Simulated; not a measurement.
# Bands of GaS along high-symmetry lines

A single layer of GaS with a hexagonal cell, 4.6 Å from its lowest to its highest nuclei, a = 3.548 Å in the plane. The bands below were calculated with the PBEsol functional (a plane-wave cutoff of 420 eV and 6 × 6 × 1 k-points). Dots are the computed points. Zero is the top of the valence band.

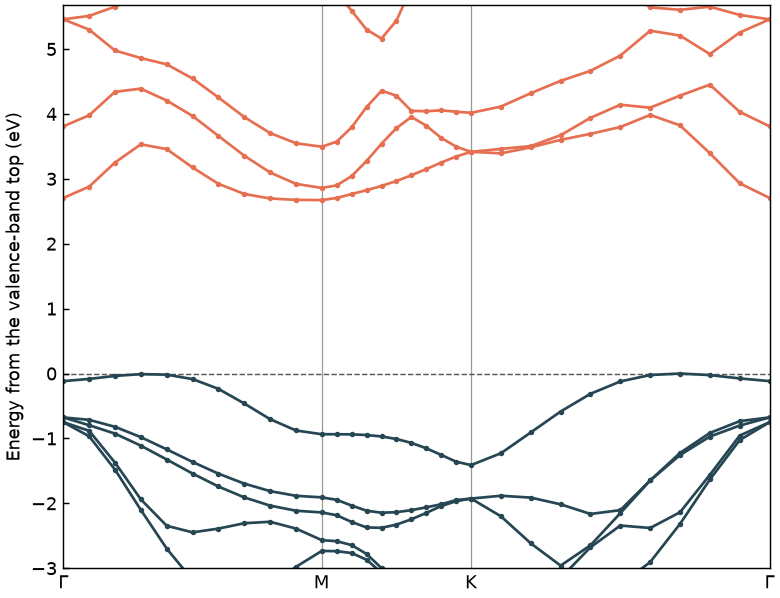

On the lines shown, the highest filled state is between Γ and K (about 30 % of the way from Γ), the lowest empty one at M. The gap between them is 2.67 eV and indirect; the smallest vertical gap is 2.82 eV, at Γ. Another maximum, between Γ and M (about 30 % of the way from Γ), lies only 10 meV lower. PBEsol as a rule gives too small a gap, so the measured one is probably larger.

| point | highest filled (eV) | lowest empty (eV) | difference (eV) |
| --- | --- | --- | --- |
| Γ | −0.12 | 2.70 | 2.82 |
| M | −0.94 | 2.67 | 3.61 |
| K | −1.41 | 3.42 | 4.83 |

Run time: 3.1 s on 4 threads of Arm Neoverse V2, shared host (SCF and bands, PBEsol, GaS, 4 atoms, k-mesh 6×6×1, cutoff 420 eV).
